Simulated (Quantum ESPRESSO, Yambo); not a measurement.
InP (F-43m), treated twice.

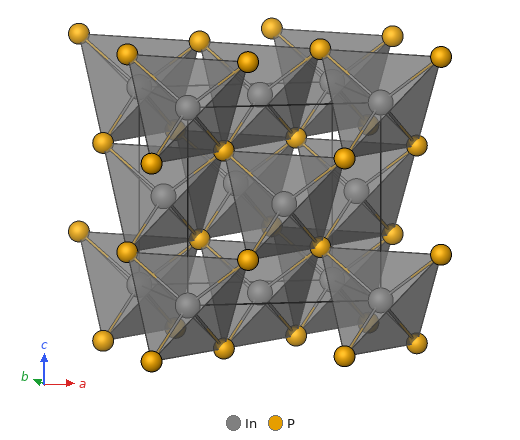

The structure (indium grey, phosphorus orange). Some periodic images of atoms are drawn too.

The database entry behind the starting cell differs from later determinations by our own check (0.1 to 0.3 % short, probably kX units), so it need not match the best structure at ambient conditions.

```xyz
2
Lattice="0.0000 2.9305 2.9305 2.9305 0.0000 2.9305 2.9305 2.9305 0.0000" Properties=species:S:1:pos:R:3 pbc="T T T"
In    0.0000    0.0000    0.0000
P     1.4652    1.4652    1.4652
```

The cell and positions come from the Crystallography Open Database and are kept as given unless a step says otherwise.

The first (Yambo, G0W0 on PBE, norm-conserving files, 4×4×4 mesh, 255 bands, screening to 231.3 eV, Godby-Needs plasmon pole) moved the gap on the mesh from 0.71 eV to 1.41 eV.

**Question.** What gap does the second give (Yambo, one-shot Hartree-Fock on PBE, norm-conserving files, 4×4×4 mesh, 255 bands, static)?

6.44 eV, that is +5.03 eV from the first. Without screening, exchange opens the gap far too much.

The 4×4×4 mesh is coarse for this cell, which bears on the long-range parts of exchange and screening.

The many-body steps are scalar-relativistic: spin-orbit coupling is not in them.

Measured cost of this study's runs, whether or not they are used above (InP, 2 atoms, cutoff 80 Ry), all on 8 MPI ranks of Arm Neoverse V2, shared host:

| program | run | level | k-mesh | bands | wall time |
| --- | --- | --- | --- | --- | --- |
| Quantum ESPRESSO's pw.x | SCF | PBE | 6×6×6 | – | 3.2 s |
| Quantum ESPRESSO's pw.x | states at fixed density | PBE | 4×4×4 | 606 | 71 s |

Each time is that of one step. Some steps read the files of earlier runs, which need not all be listed here.

[Paths, hosts, dates, memory and timing lines, banners, echoed tables and standing remarks are left out of the program output.]

[Logs are printed without paths, hosts, clocks, repeated set-up lines and the standing remarks that a program may print on its own settings, such as how far it seeks lower states.]

[Runs of the session that timed out or met a known fault of the program may be left out.]

[Hosts, paths, dates, database ids (printed as entryN), source tags and the programs' standing remarks are cut or masked in the printed files.]

[This study's Quantum ESPRESSO runs used version 7.5.]
